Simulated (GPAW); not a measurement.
# CdS (Greenockite): optical spectrum from first principles

Aim: the dielectric function of CdS (Greenockite), and the optical constants that follow from it. The cell comes from an older database entry, whose edges can differ from later determinations, mostly by under a per cent.

Method: DFT, PBE, plane-wave PAW (GPAW data sets), scalar-relativistic, RPA, optical limit, in GPAW 26.7.0.

The database entry behind the starting cell differs from later determinations by our own check (about 0.35 % long), so it need not match the best structure at ambient conditions.

### Step 1. The starting structure

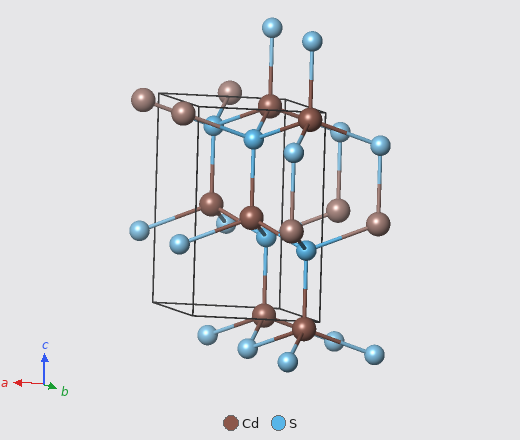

Start, viewed from a free direction; cadmium brown, sulfur blue. 1×2×1 cells are drawn. Some periodic images of atoms are drawn too.

Structure file:

```cif
data_structure
_symmetry_space_group_name_H-M 'P 1'
_symmetry_Int_Tables_number 1
_cell_length_a 4.1500
_cell_length_b 4.1500
_cell_length_c 6.7370
_cell_angle_alpha 90.000
_cell_angle_beta 90.000
_cell_angle_gamma 120.000
_cell_volume 100.48
loop_
_atom_site_label
_atom_site_type_symbol
_atom_site_fract_x
_atom_site_fract_y
_atom_site_fract_z
_atom_site_occupancy
Cd1 Cd 0.66667 0.33333 0.50000 1
Cd2 Cd 0.33333 0.66667 0.00000 1
S3 S 0.66667 0.33333 0.87500 1
S4 S 0.33333 0.66667 0.37500 1
```

### Step 2. Dielectric function, RPA

Local fields let the induced charge screen the field inside the cell, which as a rule lowers ε, most along directions where the density is uneven.

File df.py:

```python
from gpaw.response.df import DielectricFunction

df = DielectricFunction('full.gpw', frequencies={'type': 'nonlinear', 'domega0': 0.03, 'omega2': 8},
                        ecut=50,
                        eta=0.15,
                        nbands=64,
                        txt='df.txt')
for direction in ['x', 'z']:
    df.get_dielectric_function(xc='RPA', direction=direction, filename=f'df_{direction}.csv')
```

On the command line:

```console
OMP_NUM_THREADS=1 python df.py
```

Numbers of over 12 decimals in the logs are rounded to 6 here.

What it wrote:

```text
Using integrator: PointIntegrator
NonLinearFrequencyDescriptor(from 0.000 to 44.193 eV, 449 points)
Nonperiodic BCs:  [False False False]
Using integrator: PointIntegrator
NonLinearFrequencyDescriptor(from 0.000 to 44.193 eV, 449 points)
Nonperiodic BCs:  [False False False]

Calculating chi0 body with:
    Ground state adapter containing:
    Number of spins: 1
    Number of kpoints: 405
    Number of irreducible kpoints: 50
    Number of completely occupied states: 18
    Number of partially occupied states: 18

    Linear response parametrization:
    q_c: [0.0, 0.0, 0.0]
    Number of frequency points: 449
    Planewave cutoff: 50.0
    Number of bands: 64
    Number of planewaves: 97
    Broadening (eta): 0.15

Integrating chi0 body.

Symmetries of q_c:
    Direct symmetries (Uq -> q): 6
    Indirect symmetries (TUq -> q): 6
In total 12 allowed symmetries.

50 groups of equivalent kpoints. 87.654321% reduction.

Integral kind: spectral function

Calculating chi0 optical extensions with:
    Ground state adapter containing:
    Number of spins: 1
    Number of kpoints: 405
    Number of irreducible kpoints: 50
    Number of completely occupied states: 18
    Number of partially occupied states: 18

    Linear response parametrization:
    Number of frequency points: 449
    Planewave cutoff: 50.0
    Number of bands: 64
    Number of planewaves: 97
    Broadening (eta): 0.15
Integrating chi0 head and wings.

Symmetries of q_c:
    Direct symmetries (Uq -> q): 6
    Indirect symmetries (TUq -> q): 6
In total 12 allowed symmetries.

50 groups of equivalent kpoints. 87.654321% reduction.

Integral kind: spectral function wings
```

Run time: 41 s. Hardware: 1 thread of Arm Neoverse V1, shared host; peak memory 0.44 GiB.

Read-outs, printed or worked out from the files:

- electronic dielectric constant ε∞, mean over x, y and z (by symmetry where fewer were run): 5.801
- main peak of Im epsilon, first axis: 4.144 eV

The Im ε has structure finer than the step of the table below, so its rows give means over 1 eV, whole bins alone (the curve runs from 0 to 14.0 eV). Peaks (eV: height): E ∥ x 1.9: 2.19, 3.4: 3.52, 4.2: 5.95, 5.1: 5.86, 5.7: 5.28, 6.5: 5.36, 7.9: 5.26; E ∥ z 2.0: 2.78, 3.3: 3.15, 4.7: 8.50, 6.9: 5.68, 8.0: 5.88.

Values under the direct gap are tails of Lorentzian lines. The Im ε by photon energy; means over each step:

```csv
photon energy (eV),E ∥ x,E ∥ z
1,0.618,0.629
2,1.42,1.44
3,2.30,2.34
4,4.25,3.95
5,5.18,6.44
6,4.79,4.24
7,4.73,4.82
8,4.60,4.76
9,2.87,2.79
10,2.00,2.03
11,1.55,1.56
12,1.22,1.06
13,0.951,0.968
```

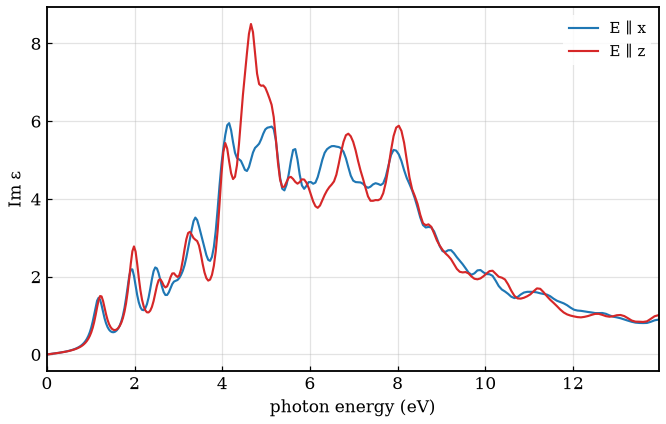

Im ε, plotted against photon energy.

Re ε against photon energy:

```csv
photon energy (eV),E ∥ x,E ∥ z
0,5.77,5.86
1,6.48,6.57
2,5.48,5.79
3,6.35,6.41
4,7.13,7.88
5,3.71,2.35
6,2.58,1.76
7,0.990,0.880
8,0.0130,0.349
9,-0.885,-1.09
10,-0.555,-0.302
11,-0.200,-0.202
12,-0.268,-0.220
13,-0.0609,0.0896
```

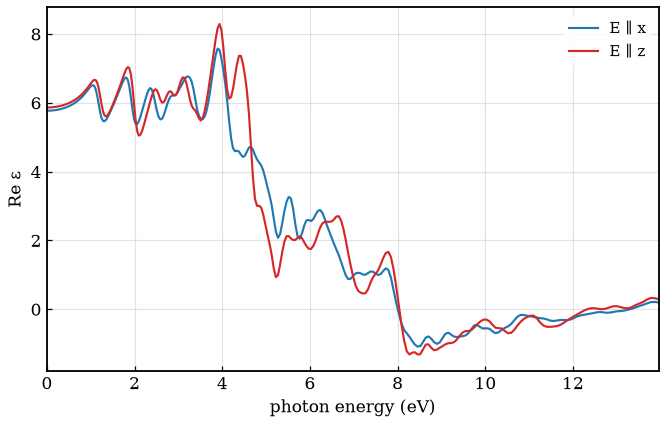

Re ε, plotted against photon energy.

The loss function −Im 1/ε at q → 0 has structure finer than the step of the table below, so its rows give means over 1 eV, whole bins alone (the curve runs from 0 to 14.0 eV). Peaks (eV: height): E ∥ x 13.5: 1.22; E ∥ z 13.4: 1.16.

Values under the direct gap are tails of Lorentzian lines. Loss function −Im 1/ε at q → 0 against energy loss; means over each step:

```csv
energy loss (eV),E ∥ x,E ∥ z
1,0.0170,0.0164
2,0.0359,0.0368
3,0.0522,0.0531
4,0.0784,0.0590
5,0.132,0.139
6,0.162,0.188
7,0.201,0.192
8,0.211,0.199
9,0.324,0.323
10,0.463,0.464
11,0.625,0.598
12,0.799,0.899
13,1.06,1.03
```

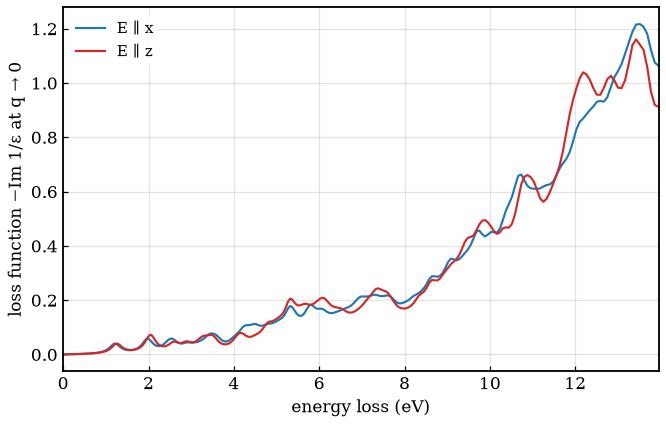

Loss function −Im 1/ε at q → 0 against energy loss.

Table of refractive index n and extinction k by photon energy:

```csv
photon energy (eV),"n, E ∥ x","k, E ∥ x","n, E ∥ z","k, E ∥ z"
0,2.40,0,2.42,0
2,2.37,0.404,2.47,0.552
4,2.82,0.901,2.93,0.835
6,1.96,1.13,1.77,1.18
8,1.61,1.61,1.76,1.66
10,0.895,1.16,0.942,1.09
12,0.682,0.856,0.628,0.784
```

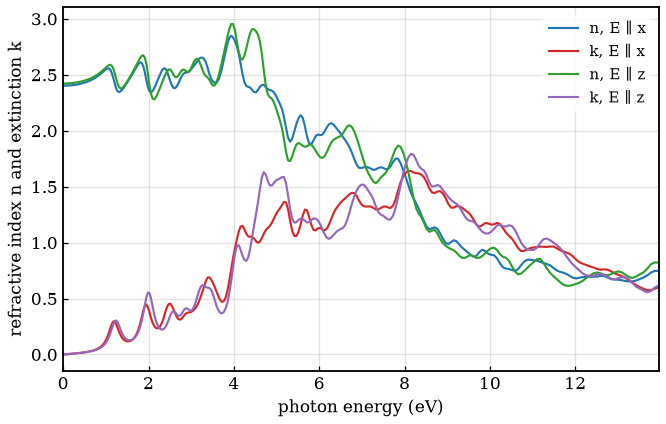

Refractive index n and extinction k, plotted against photon energy.

The Im ε, E ∥ x has structure finer than the step of the table below, so its rows give means over 0.5 eV, whole bins alone (the curve runs from 0 to 14.0 eV). Peaks (eV: height): without local fields 1.91: 2.20, 3.38: 3.72, 4.11: 6.51, 5.12: 6.74, 5.61: 6.51, 6.49: 8.11; with local fields 1.95: 2.19, 3.38: 3.52, 4.16: 5.95, 5.12: 5.86, 5.66: 5.28, 6.55: 5.36, 7.91: 5.26.

Values under the direct gap are tails of Lorentzian lines. The Im ε, E ∥ x by photon energy; means over each step:

```csv
photon energy (eV),without local fields,with local fields
0.5,0.105,0.103
1.0,0.768,0.770
1.5,0.767,0.760
2.0,1.60,1.58
2.5,1.83,1.79
3.0,2.17,2.05
3.5,3.18,2.99
4.0,5.17,4.63
4.5,5.49,5.00
5.0,6.44,5.64
5.5,5.75,4.76
6.0,6.06,4.46
6.5,7.91,5.27
7.0,6.86,4.62
7.5,6.74,4.39
8.0,5.94,4.95
8.5,3.74,3.69
9.0,2.89,2.84
9.5,2.32,2.30
10.0,2.08,2.08
10.5,1.64,1.59
11.0,1.72,1.59
11.5,1.38,1.47
12.0,1.05,1.19
12.5,1.02,1.08
13.0,0.950,0.954
13.5,0.862,0.825
```

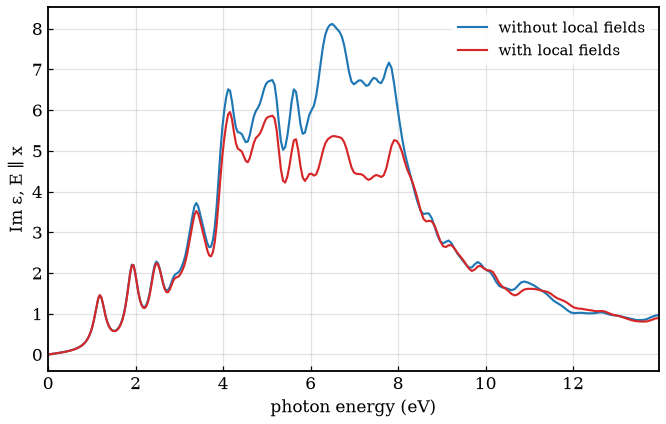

Im ε, E ∥ x against photon energy.

From ε follow the optical constants at some laser and lamp lines:

```csv
wavelength (nm),n x,k x,R (%) x,1/α x,n z,k z,R (%) z,1/α z
1064,2.48,0.288,18.7,293 nm,2.56,0.260,19.7,326 nm
633,2.44,0.440,18.8,115 nm,2.57,0.523,21.1,96 nm
532,2.55,0.301,19.6,140 nm,2.44,0.224,17.9,189 nm
450,2.47,0.315,18.6,114 nm,2.53,0.354,19.6,101 nm
405,2.58,0.398,20.5,81 nm,2.61,0.422,21.0,76 nm
365,2.55,0.688,21.9,42 nm,2.47,0.596,20.3,49 nm
193,2.01,1.319,25.6,12 nm,1.94,1.103,21.3,14 nm
```

Below the direct gap, k and the depth come from the tails of the Lorentzian lines, not from transitions.

Rows near the edge hang on the gap, which this functional as a rule makes too small, and phonon-assisted absorption is left out.

### Step 3. Summary of results

| Quantity | Value |
| --- | --- |
| electronic dielectric constant ε∞, mean over x, y and z (by symmetry where fewer were run) (RPA) | 5.80 |
| main peak of Im epsilon, first axis | 4.14 eV |

In words: At this level (PBE, RPA) CdS has a mean ε∞ = 5.80 and n = 2.49 at 1550 nm (E ∥ x), and Im ε peaks at 4.1 eV (E ∥ x). Local fields change the static value along x from 6.41 to 5.77 (-10 %). Distinct maxima of Im ε, read by a parabola through the highest points, lie at 4.14 eV (6.0), 5.11 eV (5.9), 5.64 eV (5.3) and 6.53 eV (5.4) for E ∥ x. The static values by axis are 5.77 (x), 5.86 (z). Excitons and phonon-assisted transitions are missing; PBE gaps are as a rule too small, which pulls the onset down and ε∞ up. The sum runs over mesh points, so small or evenly spaced maxima can still be ripples of the mesh. In this version of GPAW the matrix elements of the optical limit are incomplete, which can lower ε − 1 by up to a tenth where first-row anions or d states rule, and shift it by more in d metals.

[Machine, clock and banner lines and Python warnings are left out of the logs.]

[Logs are printed without paths, hosts, clocks, repeated set-up lines and the standing remarks that a program may print on its own settings, such as how far it seeks lower states.]

[Hosts, paths, dates, database ids (printed as entryN), source tags and the programs' standing remarks are cut or masked in the printed files.]
